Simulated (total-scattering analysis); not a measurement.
# Neighbours in liquid Li₂O

The sample is liquid Li₂O at 2350 K, 324 atoms in a periodic box. The method: classical molecular dynamics, Morse and Coulomb pair potential with partial charges (Pedone, Malavasi, Menziani, Cormack and Segre, J. Phys. Chem. B 110, 11780 (2006)). The density is 0.99 g/cm³. All curves are averages over 5.2 ps.

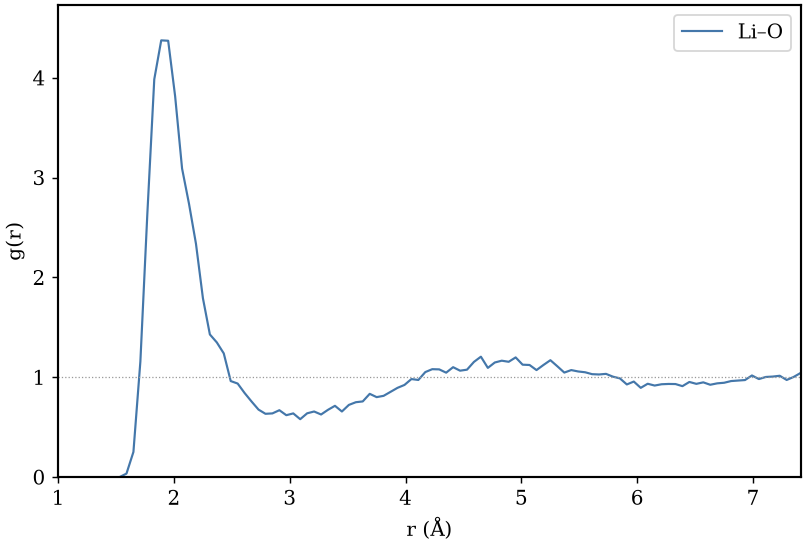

The Li–O curve has its first peak at 1.88 Å and its first minimum at 3.08 Å. Counting up to there gives 2.99 O atoms around each Li. The count from the other side follows from the composition: 2.99 × 0.667/0.333 = 5.97 Li around each O. g(r) doesn't fall to zero there (it stays at 0.62), so the count depends somewhat on where the shell is taken to end. At larger r the curves settle towards 1, since the order is only local. Li–Li and O–O are left out.

Values given without a source come from calculations.

Run time: 89 s on 1 thread of Arm Neoverse V1, shared host (LAMMPS, dynamics of 58046 steps in all, Li2O, 324 atoms).
